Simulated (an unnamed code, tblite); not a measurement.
**Mn tetrabenzoporphyrin (C₃₆H₂₀MnN₄): which spin state is lowest**

Is the quartet the ground state of Mn tetrabenzoporphyrin (C₃₆H₂₀MnN₄)? Other spin states are computed and compared level by level.

The runs use the unnamed code, Gaussian basis; as each input shows.

Levels to be run: sextet, relaxed (GFN1-xTB, GFN2-xTB, PBE0-D4/def2-TZVP, PBE-D4/def2-TZVP, r2SCAN-D4/def2-TZVP, BHLYP-D4/def2-TZVP, B3LYP-D4/def2-TZVP, HF/STO-3G, MP2/def2-SVP); doublet, relaxed (GFN1-xTB, GFN2-xTB, PBE0-D4/def2-TZVP, PBE-D4/def2-TZVP, r2SCAN-D4/def2-TZVP, BHLYP-D4/def2-TZVP, B3LYP-D4/def2-TZVP, HF/STO-3G, MP2/def2-SVP); the quartet's energies come from earlier runs.

2 further runs of the same task are left out: 2 set aside as unsound or not needed.

### Step 1. The relaxed structure

The geometry is that of the quartet, from an earlier relaxation (PBE-D4/def2-SVP).

61 atoms, charge 0, spin multiplicity 4.

Atoms are counted from 1 here; the program's logs count them from 0.

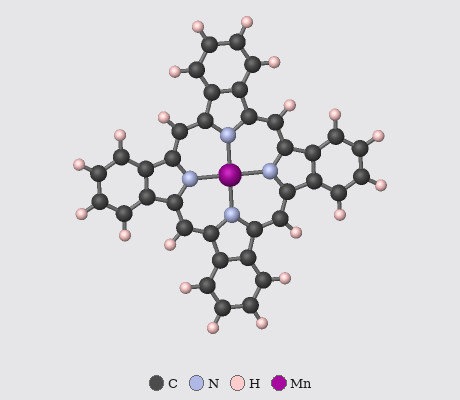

The geometry (carbon dark grey, nitrogen light blue, hydrogen pink, manganese purple).

Formally the metal is d5. No spin-orbit coupling is included.

### Step 2. Relaxing the sextet

Contents of in.yaml:

```yaml
crystal:
  periodic: [false, false, false]
  atoms:
    - {symbol: C, position_ang: [0.697031, 6.662079, -0.002384]}
    - {symbol: C, position_ang: [-0.722188, 6.659374, -0.001573]}
    - {symbol: C, position_ang: [-1.440528, 5.461740, -0.001854]}
    - {symbol: C, position_ang: [-0.717027, 4.252080, -0.002610]}
    - {symbol: C, position_ang: [0.701568, 4.254694, -0.003253]}
    - {symbol: C, position_ang: [1.420181, 5.467315, -0.003275]}
    - {symbol: C, position_ang: [1.109005, 2.867313, -0.002927]}
    - {symbol: C, position_ang: [2.433268, 2.438131, -0.002326]}
    - {symbol: C, position_ang: [2.848009, 1.118443, -0.001277]}
    - {symbol: N, position_ang: [2.013114, 0.002964, -0.001093]}
    - {symbol: C, position_ang: [2.851727, -1.109605, -0.000080]}
    - {symbol: C, position_ang: [2.441237, -2.430624, -0.000822]}
    - {symbol: C, position_ang: [1.118032, -2.863215, -0.001836]}
    - {symbol: N, position_ang: [0.002280, -2.040855, -0.001356]}
    - {symbol: C, position_ang: [-1.110596, -2.867544, -0.001263]}
    - {symbol: C, position_ang: [-2.434928, -2.438630, 0.000590]}
    - {symbol: C, position_ang: [-2.849643, -1.118849, 0.001880]}
    - {symbol: N, position_ang: [-2.014621, -0.003539, 0.000340]}
    - {symbol: C, position_ang: [-2.852979, 1.109147, 0.001013]}
    - {symbol: C, position_ang: [-2.442590, 2.430202, -0.000506]}
    - {symbol: C, position_ang: [-1.119530, 2.863188, -0.002093]}
    - {symbol: N, position_ang: [-0.003830, 2.040700, -0.002475]}
    - {symbol: C, position_ang: [-4.248862, 0.699386, 0.003542]}
    - {symbol: C, position_ang: [-5.456085, 1.419067, 0.005297]}
    - {symbol: C, position_ang: [-6.656753, 0.696853, 0.008086]}
    - {symbol: C, position_ang: [-6.654741, -0.716973, 0.009226]}
    - {symbol: C, position_ang: [-5.452224, -1.436097, 0.007137]}
    - {symbol: C, position_ang: [-4.246824, -0.713330, 0.004338]}
    - {symbol: C, position_ang: [-0.702941, -4.254903, -0.002489]}
    - {symbol: C, position_ang: [-1.421319, -5.467604, -0.002937]}
    - {symbol: C, position_ang: [-0.698094, -6.662477, -0.003895]}
    - {symbol: C, position_ang: [0.720985, -6.659711, -0.004344]}
    - {symbol: C, position_ang: [1.439088, -5.461812, -0.003728]}
    - {symbol: C, position_ang: [0.715670, -4.252187, -0.002920]}
    - {symbol: C, position_ang: [4.247565, -0.699520, 0.001136]}
    - {symbol: C, position_ang: [5.454971, -1.419035, 0.002788]}
    - {symbol: C, position_ang: [6.655333, -0.696556, 0.003437]}
    - {symbol: C, position_ang: [6.653027, 0.717345, 0.002016]}
    - {symbol: C, position_ang: [5.450460, 1.436182, 0.000387]}
    - {symbol: C, position_ang: [4.245130, 0.713104, 0.000130]}
    - {symbol: H, position_ang: [1.232688, 7.623438, -0.002082]}
    - {symbol: H, position_ang: [-1.261407, 7.618742, -0.000819]}
    - {symbol: H, position_ang: [-2.541096, 5.469437, -0.001227]}
    - {symbol: H, position_ang: [2.520707, 5.479713, -0.003677]}
    - {symbol: H, position_ang: [3.212480, 3.211945, -0.002495]}
    - {symbol: H, position_ang: [3.222320, -3.202453, -0.000790]}
    - {symbol: H, position_ang: [-3.214045, -3.212526, 0.001262]}
    - {symbol: H, position_ang: [-3.223929, 3.201793, -0.000085]}
    - {symbol: H, position_ang: [-5.467443, 2.519648, 0.004702]}
    - {symbol: H, position_ang: [-7.616237, 1.235786, 0.009678]}
    - {symbol: H, position_ang: [-7.612716, -1.258543, 0.011373]}
    - {symbol: H, position_ang: [-5.460929, -2.536698, 0.007990]}
    - {symbol: H, position_ang: [-2.521832, -5.480949, -0.002576]}
    - {symbol: H, position_ang: [-1.234823, -7.623254, -0.004572]}
    - {symbol: H, position_ang: [1.261370, -7.618436, -0.005315]}
    - {symbol: H, position_ang: [2.539665, -5.470078, -0.004108]}
    - {symbol: H, position_ang: [5.465784, -2.519614, 0.003927]}
    - {symbol: H, position_ang: [7.615109, -1.234972, 0.004681]}
    - {symbol: H, position_ang: [7.611147, 1.258733, 0.002626]}
    - {symbol: H, position_ang: [5.458339, 2.536777, -0.000240]}
    - {symbol: Mn, position_ang: [-0.000535, -0.000333, -0.001180]}
basis:
  gaussian: {orbitals: def2-SVP, fitting: {mean_field: def2-universal-jkfit}}
magnetization: {spin_polarized: true, initial_magnetization: 5}
hamiltonian: {xc: pbe, dispersion: d4}
scf: {lower_state_search: "off"}
output: {orbitals: {seedname: orbitals}}
relax: {f_tol: 0.03, max_steps: 70}
```

Run with:

```bash
$ dft run in.yaml --threads 4 --pin off --events-out ev --progress --plain --max-ram 46080MiB --backend cuda --devices 0, --max-vram 37GiB
```

Log:

```text
Functional definition: PBE
  name "PBE"
  cite "Perdew, Burke & Ernzerhof, Phys. Rev. Lett. 77, 3865 (1996) doi:10.1103/PhysRevLett.77.3865"
  parent pbe
  parameter kappa = 0.804
  parameter beta = 0.06672455060314922
  exchange = pbe_x(kappa = kappa, mu = beta*pi^2/3)
  correlation = pbe_c(beta = beta)
these checks for a lower state are left out or cut short: stability, starts, cluster_reference, orbital_swaps, neighbouring_geometries, increment
3632 factors; integrals over basis functions are off by at most 2.1e-1 eV
mean field evaluation 1: about -74790.1108 eV, gradient 1.0e2 eV
mean field evaluation 2: about -74256.3955 eV, gradient 3.2e2 eV
mean field evaluation 4: about -74530.5828 eV, gradient 2.4e2 eV
mean field evaluation 8: about -74847.3864 eV, gradient 3.9e-1 eV
mean field evaluation 16: about -74847.8536 eV, gradient 1.7e-2 eV
mean field -74847.85364096 eV, -2750.6078876080 hartree, gradient 6.5e-6 eV, S^2 8.766945; 0 other end points of the search recorded, 0 dependent functions left out
the calculation of the forces begins
reference -74847.85373768 eV, -2750.6078911623 hartree; 147, 142 occupied and 544, 549 virtual orbitals, 3632 factors
relax step   1: F+E_penalty+E_count = -74851.03537944 eV  Δ(F+E_penalty+E_count) = +0.000e0 eV  max|allowed force component| = 1.860e0 eV/Å  Δτ_max = 0.0000 Å  (76 SCF iters, accepted)
these checks for a lower state are left out or cut short: stability, starts, cluster_reference, orbital_swaps, neighbouring_geometries, increment
3632 factors; integrals over basis functions are off by at most 2.1e-1 eV
mean field -74848.11705692 eV, -2750.6175679657 hartree, gradient 1.8e-6 eV, S^2 8.761988; 0 other end points of the search recorded, 0 dependent functions left out
the calculation of the forces begins
reference -74848.11715420 eV, -2750.6175715408 hartree; 147, 142 occupied and 544, 549 virtual orbitals, 3632 factors
relax step   2: F+E_penalty+E_count = -74851.27211609 eV  Δ(F+E_penalty+E_count) = -2.367e-1 eV  max|allowed force component| = 9.714e-1 eV/Å  Δτ_max = 0.0799 Å  (38 SCF iters, accepted)
these checks for a lower state are left out or cut short: stability, starts, cluster_reference, orbital_swaps, neighbouring_geometries, increment
3632 factors; integrals over basis functions are off by at most 2.1e-1 eV
mean field evaluation 32: about -74848.2238 eV, gradient 1.9e-1 eV
mean field -74848.21243290 eV, -2750.6210729687 hartree, gradient 1.7e-6 eV, S^2 8.758136; 0 other end points of the search recorded, 0 dependent functions left out
the calculation of the forces begins
reference -74848.21253059 eV, -2750.6210765587 hartree; 147, 142 occupied and 544, 549 virtual orbitals, 3632 factors
relax step   3: F+E_penalty+E_count = -74851.34226790 eV  Δ(F+E_penalty+E_count) = -7.015e-2 eV  max|allowed force component| = 1.631e-1 eV/Å  Δτ_max = 0.0520 Å  (34 SCF iters, accepted)
these checks for a lower state are left out or cut short: stability, starts, cluster_reference, orbital_swaps, neighbouring_geometries, increment
3632 factors; integrals over basis functions are off by at most 2.1e-1 eV
mean field -74848.21952834 eV, -2750.6213337213 hartree, gradient 8.1e-6 eV, S^2 8.758006; 0 other end points of the search recorded, 0 dependent functions left out
the calculation of the forces begins
reference -74848.21962605 eV, -2750.6213373120 hartree; 147, 142 occupied and 544, 549 virtual orbitals, 3632 factors
relax step   4: F+E_penalty+E_count = -74851.35224917 eV  Δ(F+E_penalty+E_count) = -9.981e-3 eV  max|allowed force component| = 1.075e-1 eV/Å  Δτ_max = 0.0230 Å  (26 SCF iters, accepted)
these checks for a lower state are left out or cut short: stability, starts, cluster_reference, orbital_swaps, neighbouring_geometries, increment
3632 factors; integrals over basis functions are off by at most 2.1e-1 eV
mean field -74848.22099337 eV, -2750.6213875601 hartree, gradient 1.0e-6 eV, S^2 8.757743; 0 other end points of the search recorded, 0 dependent functions left out
the calculation of the forces begins
reference -74848.22109109 eV, -2750.6213911510 hartree; 147, 142 occupied and 544, 549 virtual orbitals, 3632 factors
relax step   5: F+E_penalty+E_count = -74851.35470232 eV  Δ(F+E_penalty+E_count) = -2.453e-3 eV  max|allowed force component| = 4.763e-2 eV/Å  Δτ_max = 0.0185 Å  (31 SCF iters, accepted)
these checks for a lower state are left out or cut short: stability, starts, cluster_reference, orbital_swaps, neighbouring_geometries, increment
3632 factors; integrals over basis functions are off by at most 2.1e-1 eV
mean field evaluation 64: about -74848.2229 eV, gradient 2.1e-6 eV
mean field -74848.22291688 eV, -2750.6214582475 hartree, gradient 2.2e-6 eV, S^2 8.757472; 0 other end points of the search recorded, 0 dependent functions left out
the calculation of the forces begins
reference -74848.22301462 eV, -2750.6214618395 hartree; 147, 142 occupied and 544, 549 virtual orbitals, 3632 factors
relax step   6: F+E_penalty+E_count = -74851.35599700 eV  Δ(F+E_penalty+E_count) = -1.295e-3 eV  max|allowed force component| = 1.484e-2 eV/Å  Δτ_max = 0.0263 Å  (29 SCF iters, accepted)
Total energy: -74851.35609474 eV, -2750.7366004103 hartree
Atom 0 at     0.695648     6.719862     0.004570 Å, force     0.002160    -0.000838    -0.001688 eV/Å
Atom 1 at    -0.719347     6.717518    -0.008203 Å, force    -0.002167    -0.000832     0.001686 eV/Å
Atom 2 at    -1.437800     5.516069    -0.014008 Å, force    -0.001640     0.003791     0.001947 eV/Å
Atom 3 at    -0.719308     4.307400    -0.006926 Å, force     0.002821    -0.008407     0.001835 eV/Å
Atom 4 at     0.703583     4.309757     0.004449 Å, force    -0.002844    -0.008523    -0.001806 eV/Å
Atom 5 at     1.418072     5.520800     0.010964 Å, force     0.001632     0.003825    -0.001957 eV/Å
Atom 6 at     1.116295     2.909318     0.007867 Å, force    -0.012577     0.014786     0.001808 eV/Å
Atom 7 at     2.443464     2.451875     0.016946 Å, force     0.009961     0.001176    -0.003507 eV/Å
Atom 8 at     2.906094     1.126305     0.018659 Å, force     0.013558     0.003531    -0.003684 eV/Å
Atom 9 at     2.110020     0.003403     0.023904 Å, force    -0.004008     0.000070    -0.002414 eV/Å
Atom 10 at     2.909807    -1.116856     0.018965 Å, force     0.013631    -0.003407    -0.003796 eV/Å
Atom 11 at     2.451568    -2.443948     0.017449 Å, force     0.010015    -0.001192    -0.003530 eV/Å
Atom 12 at     1.125922    -2.905781     0.008290 Å, force    -0.012628    -0.014804     0.001770 eV/Å
Atom 13 at     0.002757    -2.109657    -0.000221 Å, force     0.000069    -0.000408    -0.000086 eV/Å
Atom 14 at    -1.117755    -2.909499    -0.009338 Å, force     0.012575    -0.014841    -0.001697 eV/Å
Atom 15 at    -2.444932    -2.452060    -0.017355 Å, force    -0.009972    -0.001277     0.003537 eV/Å
Atom 16 at    -2.907562    -1.126493    -0.017999 Å, force    -0.013678    -0.003256     0.003747 eV/Å
Atom 17 at    -2.111492    -0.003589    -0.024114 Å, force     0.003740     0.000012     0.002465 eV/Å
Atom 18 at    -2.911277     1.116673    -0.018167 Å, force    -0.013641     0.003201     0.003807 eV/Å
Atom 19 at    -2.453038     2.443766    -0.017630 Å, force    -0.010072     0.001202     0.003576 eV/Å
Atom 20 at    -1.127388     2.905604    -0.009624 Å, force     0.012820     0.014748    -0.001686 eV/Å
Atom 21 at    -0.004222     2.109479    -0.000813 Å, force    -0.000164     0.000432     0.000040 eV/Å
Atom 22 at    -4.311865     0.704306    -0.007440 Å, force     0.010733    -0.008777    -0.001802 eV/Å
Atom 23 at    -5.522876     1.418736     0.006931 Å, force    -0.001364     0.004059     0.002648 eV/Å
Atom 24 at    -6.721841     0.696315     0.021985 Å, force     0.000407     0.000169    -0.002531 eV/Å
Atom 25 at    -6.719497    -0.718746     0.022120 Å, force     0.000167    -0.000170    -0.002261 eV/Å
Atom 26 at    -5.518150    -1.437199     0.007216 Å, force    -0.001253    -0.004109     0.002482 eV/Å
Atom 27 at    -4.309510    -0.718768    -0.007324 Å, force     0.010799     0.008868    -0.001781 eV/Å
Atom 28 at    -0.705033    -4.309939    -0.007042 Å, force     0.002761     0.008493     0.001817 eV/Å
Atom 29 at    -1.419509    -5.520984    -0.014719 Å, force    -0.001618    -0.003733     0.002003 eV/Å
Atom 30 at    -0.697074    -6.720043    -0.009394 Å, force    -0.002075     0.000796     0.001675 eV/Å
Atom 31 at     0.717923    -6.717697     0.003493 Å, force     0.002081     0.000765    -0.001630 eV/Å
Atom 32 at     1.436360    -5.516247     0.010480 Å, force     0.001674    -0.003716    -0.001979 eV/Å
Atom 33 at     0.717856    -4.307578     0.004438 Å, force    -0.002781     0.008378    -0.001816 eV/Å
Atom 34 at     4.310407    -0.704493     0.010332 Å, force    -0.010762     0.008840     0.001807 eV/Å
Atom 35 at     5.521438    -1.418924    -0.001730 Å, force     0.001474    -0.004114    -0.002741 eV/Å
Atom 36 at     6.720429    -0.696503    -0.014555 Å, force    -0.000449    -0.000214     0.002431 eV/Å
Atom 37 at     6.718087     0.718555    -0.014804 Å, force    -0.000205     0.000246     0.002125 eV/Å
Atom 38 at     5.516714     1.437011    -0.002242 Å, force     0.001382     0.004139    -0.002532 eV/Å
Atom 39 at     4.308052     0.718581     0.010112 Å, force    -0.010729    -0.008907     0.001769 eV/Å
Atom 40 at     1.233362     7.680154     0.008961 Å, force     0.000151     0.000137     0.000346 eV/Å
Atom 41 at    -1.260235     7.676024    -0.013078 Å, force    -0.000144     0.000124    -0.000349 eV/Å
Atom 42 at    -2.538557     5.524434    -0.023307 Å, force     0.000294     0.000742    -0.000682 eV/Å
Atom 43 at     2.518795     5.532811     0.020234 Å, force    -0.000280     0.000740     0.000714 eV/Å
Atom 44 at     3.219712     3.231073     0.018028 Å, force    -0.002610    -0.001997     0.000109 eV/Å
Atom 45 at     3.230392    -3.220572     0.018579 Å, force    -0.002642     0.001993     0.000094 eV/Å
Atom 46 at    -3.221181    -3.231259    -0.018219 Å, force     0.002650     0.001998    -0.000110 eV/Å
Atom 47 at    -3.231864     3.220389    -0.018439 Å, force     0.002637    -0.001989    -0.000096 eV/Å
Atom 48 at    -5.534850     2.519508     0.008591 Å, force    -0.000924    -0.000433    -0.001267 eV/Å
Atom 49 at    -7.682073     1.233989     0.034668 Å, force    -0.000104     0.000606    -0.000934 eV/Å
Atom 50 at    -7.677946    -1.259593     0.034937 Å, force    -0.000020    -0.000568    -0.000994 eV/Å
Atom 51 at    -5.526485    -2.538004     0.009102 Å, force    -0.000911     0.000440    -0.001286 eV/Å
Atom 52 at    -2.520231    -5.532999    -0.024152 Å, force     0.000289    -0.000730    -0.000676 eV/Å
Atom 53 at    -1.234779    -7.680334    -0.014783 Å, force    -0.000141    -0.000149    -0.000289 eV/Å
Atom 54 at     1.258825    -7.676201     0.007468 Å, force     0.000099    -0.000086     0.000383 eV/Å
Atom 55 at     2.537117    -5.524609     0.019790 Å, force    -0.000301    -0.000735     0.000724 eV/Å
Atom 56 at     5.533414    -2.519696    -0.003174 Å, force     0.000935     0.000446     0.001229 eV/Å
Atom 57 at     7.680682    -1.234177    -0.025284 Å, force     0.000180    -0.000647     0.000844 eV/Å
Atom 58 at     7.676561     1.259400    -0.025763 Å, force     0.000020     0.000580     0.000917 eV/Å
Atom 59 at     5.525052     2.537815    -0.004090 Å, force     0.000920    -0.000438     0.001258 eV/Å
Atom 60 at    -0.000739    -0.000086    -0.000493 Å, force     0.000071    -0.000033     0.000013 eV/Å
Dipole moment:     0.000004     0.000002     0.000191 e Å
Checks for a lower state left out: stability, starts, cluster_reference, orbital_swaps, neighbouring_geometries, increment
```

Run time: 40 s. Hardware: 1 × H100 (card shared with other runs) with 4 threads of AMD EPYC 7R13, shared host; peak host memory 1.3 GiB.

Step by step:

```
step  energy from step 1 (eV)  largest force component (eV/Å)
   1                   0.0000                          1.8603
   2                  -0.2367                          0.9714
   3                  -0.3069                          0.1631
   4                  -0.3169                          0.1075
   5                  -0.3193                          0.0476
   6                  -0.3206                          0.0148
```

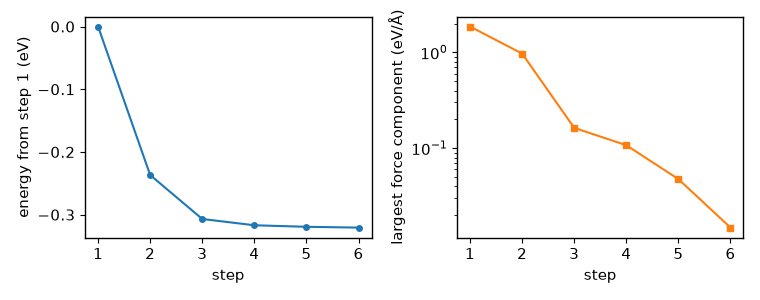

Energy and force, step by step.

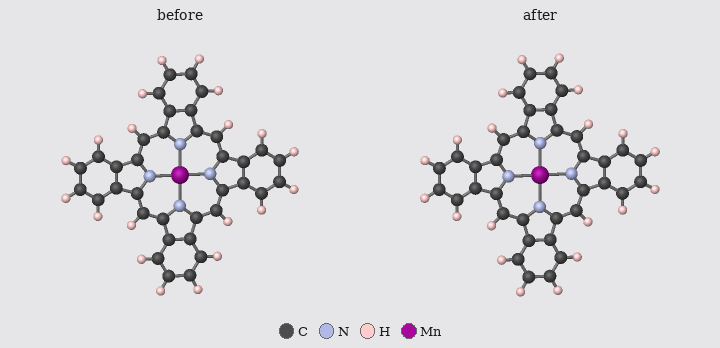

Before and after, at one scale.

Distances of close pairs at the start and the end, largest changes first:

```
    bond  before (Å)  after (Å)  change (Å)
N10–Mn61       2.014      2.111      +0.097
N18–Mn61       2.014      2.111      +0.097
N14–Mn61       2.041      2.110      +0.069
N22–Mn61       2.041      2.110      +0.069
   C8–C9       1.383      1.404      +0.021
 C11–C12       1.383      1.404      +0.021
 C19–C20       1.383      1.404      +0.021
 C16–C17       1.383      1.404      +0.021
```

### Step 3. Sextet, GFN1-xTB

Tight binding, by tblite at 300 K electronic temperature and without a spin-polarisation term:

```python
tblite.interface.Calculator('GFN1-xTB', numbers, positions, charge=0, uhf=5).singlepoint()
```

Energy -2774.6603 eV; 1.1 s.

### Step 4. Sextet, GFN2-xTB

Tight binding, by tblite at 300 K electronic temperature and without a spin-polarisation term:

```python
tblite.interface.Calculator('GFN2-xTB', numbers, positions, charge=0, uhf=5).singlepoint()
```

Energy -2771.8436 eV; 0.32 s.

(Part 1 of 4 ends here.)
